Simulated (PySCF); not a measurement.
# GaH3 (SMILES [H][Ga]([H])[H]): wB97X-V/LANL2DZ (core potential)

Aim: the vertical singlet–triplet gap of GaH3 at wB97X-V/LANL2DZ (core potential), from 2 runs. 

The results are computed with PySCF 2.14.0.

9 further runs of the same task are left out: 9 set aside as unsound or not needed.

## 1. The structure to begin with

The species is GaH3 (4 atoms), meant as a singlet with charge 0. As SMILES, `[H][Ga]([H])[H]`. The shape comes from GFN2-xTB, which is rough for such elements, and wasn't checked as a minimum.

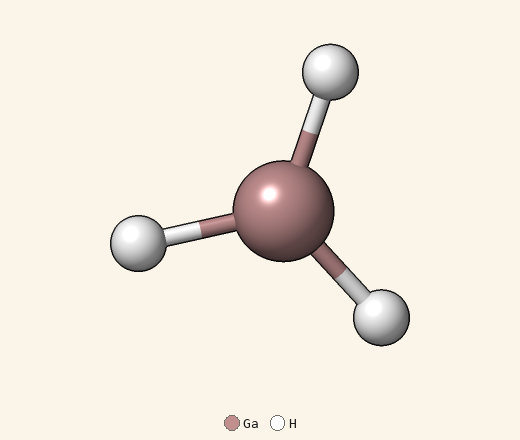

Viewed from a chosen angle; gallium pink, hydrogen white.

## 2. A single-point energy at wB97X-V/LANL2DZ (core potential)

The input, calc.py:

```python
from pyscf import gto, dft

system = gto.M(
    atom='''
Ga    -0.000302     0.000113     0.002419
H      2.959481    -0.055067     0.025266
H     -1.432072     2.590833    -0.035187
H     -1.527107    -2.535880     0.007502
''',
    charge=0,
    ecp={'Ga': 'lanl2dz'},
    basis='lanl2dz',
    verbose=4,
    unit='bohr',
    max_memory=1860,
)

ks = dft.RKS(system, xc='wb97x-v')
ks.conv_tol = 1e-10
ks.nlcgrids.level = 1
ks.grids.level = 5
ks.kernel()
if not ks.converged:
    ks = ks.newton().run(ks.mo_coeff, ks.mo_occ)

energy = ks.e_tot
print('Final energy', energy)
```

The run is started by

```sh
$ OMP_NUM_THREADS=1 python calc.py
```

The log of the run:

```text
PySCF version 2.14.0

[INPUT] num. atoms = 4
[INPUT] num. electrons = 6
[INPUT] charge = 0
[INPUT] spin (= nelec alpha-beta = 2S) = 0
[INPUT] symmetry False subgroup None
[INPUT] Mole.unit = bohr
[INPUT] Symbol           X                Y                Z      unit          X                Y                Z       unit  Magmom
[INPUT]  1 Ga    -0.000159811518   0.000059797025   0.001280079673 AA   -0.000302000000   0.000113000000   0.002419000000 Bohr   0.0
[INPUT]  2 H      1.566089901351  -0.029140201474   0.013370191411 AA    2.959481000000  -0.055067000000   0.025266000000 Bohr   0.0
[INPUT]  3 H     -0.757819866797   1.371009780899  -0.018620158521 AA   -1.432072000000   2.590833000000  -0.035187000000 Bohr   0.0
[INPUT]  4 H     -0.808110223036  -1.341929905628   0.003969887436 AA   -1.527107000000  -2.535880000000   0.007502000000 Bohr   0.0

nuclear repulsion = 3.625368283024
number of shells = 10
number of NR pGTOs = 24
number of NR cGTOs = 14
basis = lanl2dz
ecp = {'Ga': 'lanl2dz'}

******** <class 'pyscf.dft.rks.RKS'> ********
method = RKS
initial guess = minao
damping factor = 0
level_shift factor = 0
DIIS = <class 'pyscf.scf.diis.CDIIS'>
diis_start_cycle = 1
diis_space = 8
diis_damp = 0
SCF conv_tol = 1e-10
SCF conv_tol_grad = None
SCF max_cycles = 50
direct_scf = True
direct_scf_tol = 1e-13
XC library pyscf.dft.libxc version 7.0.0
    S. Lehtola, C. Steigemann, M. J.T. Oliveira, and M. A.L. Marques.,  SoftwareX 7, 1–5 (2018)
XC functionals = wb97x-v
    N. Mardirossian and M. Head-Gordon.,  Phys. Chem. Chem. Phys. 16, 9904-9924 (2014)
radial grids:
    Treutler-Ahlrichs [JCP 102, 346 (1995); DOI:10.1063/1.469408] (M4) radial grids

becke partition: Becke, JCP 88, 2547 (1988); DOI:10.1063/1.454033
pruning grids: <function nwchem_prune>
grids dens level: 5
symmetrized grids: False
atomic radii adjust function: <function treutler_atomic_radii_adjust>
** Following is NLC and NLC Grids **
NLC functional = wb97x-v
radial grids:
    Treutler-Ahlrichs [JCP 102, 346 (1995); DOI:10.1063/1.469408] (M4) radial grids

becke partition: Becke, JCP 88, 2547 (1988); DOI:10.1063/1.454033
pruning grids: <function nwchem_prune>
grids dens level: 1
symmetrized grids: False
atomic radii adjust function: <function treutler_atomic_radii_adjust>
small_rho_cutoff = 0
Set gradient conv threshold to 1e-05
Initial guess from minao.
tot grids = 115896
tot grids = 14832
init E= 6.54927020323558
  HOMO = -0.254356322474952  LUMO = 0.0550795727932122  gap/eV = 8.42018
cycle= 1 E= -3.77499719540717  delta_E= -10.3  |g|= 0.292  |ddm|= 2.21
  HOMO = -0.413917914948639  LUMO = -0.0206979487112277  gap/eV = 10.70006
cycle= 2 E= -3.80673576957662  delta_E= -0.0317  |g|= 0.0231  |ddm|= 0.407
  HOMO = -0.409494607229336  LUMO = 0.00133721968214795  gap/eV = 11.17930
cycle= 3 E= -3.80704383127437  delta_E= -0.000308  |g|= 0.00444  |ddm|= 0.0472
  HOMO = -0.40789194205834  LUMO = 0.00212954172338609  gap/eV = 11.15725
cycle= 4 E= -3.80706292614801  delta_E= -1.91e-05  |g|= 0.00075  |ddm|= 0.0137
  HOMO = -0.408054297859182  LUMO = 0.0021277586968983  gap/eV = 11.16162
cycle= 5 E= -3.8070635278343  delta_E= -6.02e-07  |g|= 2.88e-05  |ddm|= 0.00287
  HOMO = -0.408085206839785  LUMO = 0.00210184144420245  gap/eV = 11.16176
cycle= 6 E= -3.80706352874567  delta_E= -9.11e-10  |g|= 4.31e-06  |ddm|= 9.84e-05
  HOMO = -0.408085913699538  LUMO = 0.00210171294330463  gap/eV = 11.16177
cycle= 7 E= -3.80706352876052  delta_E= -1.48e-11  |g|= 4.66e-08  |ddm|= 1.66e-05
  HOMO = -0.408085939320188  LUMO = 0.00210170102551843  gap/eV = 11.16177
Extra cycle  E= -3.80706352876052  delta_E=    0  |g|= 7.52e-09  |ddm|= 9.24e-08
converged SCF energy = -3.80706352876052
Final energy -3.8070635287605157
```

It took 9 s on 1 thread of Arm Neoverse V1, shared host; peak memory 0.16 GiB.

## 3. The triplet, same level

The input, job.py:

```python
from pyscf import gto, dft

mol = gto.M(
    atom='Ga -0.000160 0.000060 0.001280; H 1.566090 -0.029140 0.013370; H -0.757820 1.371010 -0.018620; H -0.808110 -1.341930 0.003970',
    verbose=3,
    charge=0,
    ecp={'Ga': 'lanl2dz'},
    spin=2,
    max_memory=1860,
    basis='lanl2dz',
)

mf = dft.UKS(mol)
mf.xc = 'wb97x-v'
mf.nlcgrids.level = 1
mf.conv_tol = 1e-10
mf.grids.level = 5
mf.kernel()
if not mf.converged:
    mf = mf.newton().run(mf.mo_coeff, mf.mo_occ)

etot = mf.e_tot
print('E(%s) = %.9f' % ('WB97X-V', etot))
```

The run is started by

```sh
$ OMP_NUM_THREADS=1 python job.py
```

The log of the run:

```text
WARN: HOMO 0.0550795750166106 >= LUMO -0.254356289437428

WARN: HOMO -0.241028705529603 >= LUMO -0.260763365965961

converged SCF energy = -3.61002109736221  <S^2> = 2.0053515  2S+1 = 3.0035655
E(WB97X-V) = -3.610021097
```

Run time: 25 s. Hardware: 1 thread of Arm Neoverse V1, shared host; peak memory 0.18 GiB.

## 4. Outcome

Level: wB97X-V/LANL2DZ (core potential).

```
                                        quantity        value
                           singlet: total energy  -3.80706 Eh
                          singlet: dipole moment       0.01 D
                            singlet: HOMO energy    -11.10 eV
                            singlet: LUMO energy      0.06 eV
                          singlet: HOMO–LUMO gap     11.16 eV
                           triplet: total energy  -3.61002 Eh
                          triplet: dipole moment       1.61 D
     triplet: HOMO energy (highest over α and β)     -5.99 eV
      triplet: LUMO energy (lowest over α and β)     -5.42 eV
                                   triplet: ⟨S²⟩        2.005
vertical energy of the triplet above the singlet     5.362 eV
```

**Reading.** At this shape the triplet lies 5.36 eV (517 kJ/mol) above the singlet. Mulliken charges (triplet) run from -0.13 on Ga1 to +0.14 on H2; they depend strongly on the basis.
